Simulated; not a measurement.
# Neighbours in ThIr₅, shell by shell

ThIr₅, hexagonal, space group P6/mmm (No. 191), a = 5.281 Å and c = 4.335 Å. This is the relaxed structure, by r²SCAN with rVV10 dispersion.

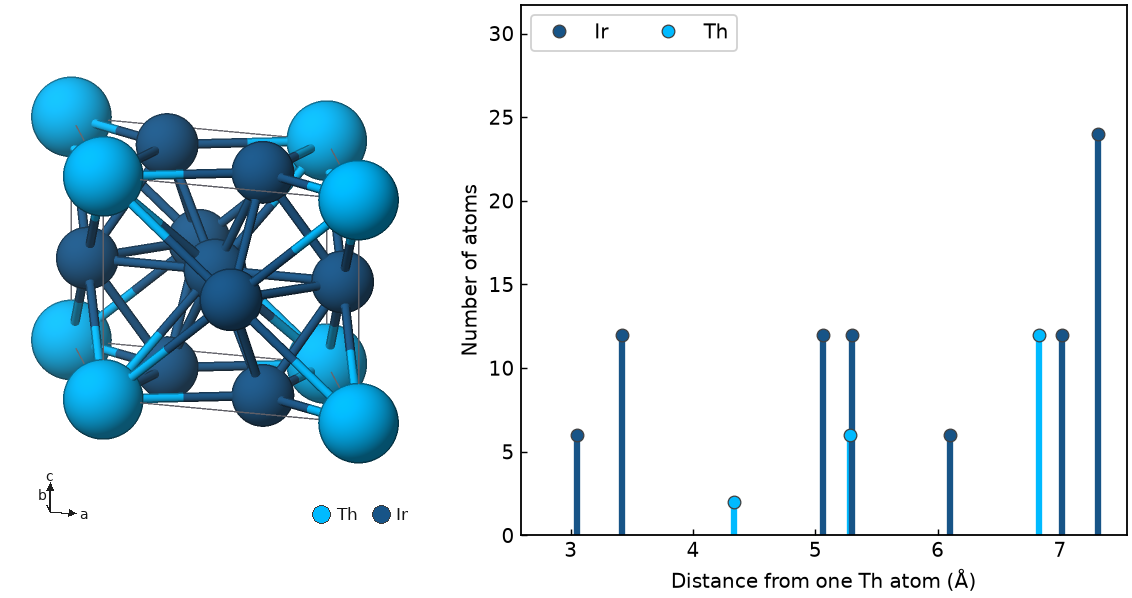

Counting outward from one Th, the atoms come in shells: 6 Ir at 3.05 Å, 12 Ir at 3.42 Å, 2 Th at 4.33 Å and 12 Ir at 5.06 Å. A pair distribution function has its peaks at these distances, each broadened by the atoms' motion. The nearest other Th atoms lie 4.33 Å away, 1.42 times as far as the first shell.

```
distance (Å)  element  atoms
       3.049       Ir      6
       3.416       Ir     12
       4.335       Th      2
       5.061       Ir     12
       5.281       Th      6
       5.300       Ir     12
       6.098       Ir      6
       6.832       Th     12
       7.018       Ir     12
       7.315       Ir     24
```

Run time: 3.2 min on 2 threads of Arm Neoverse N1, shared host (cell relaxation, r2SCAN+rVV10, ThIr5, 6 atoms, k-mesh 7×7×8, cutoff 500 eV).
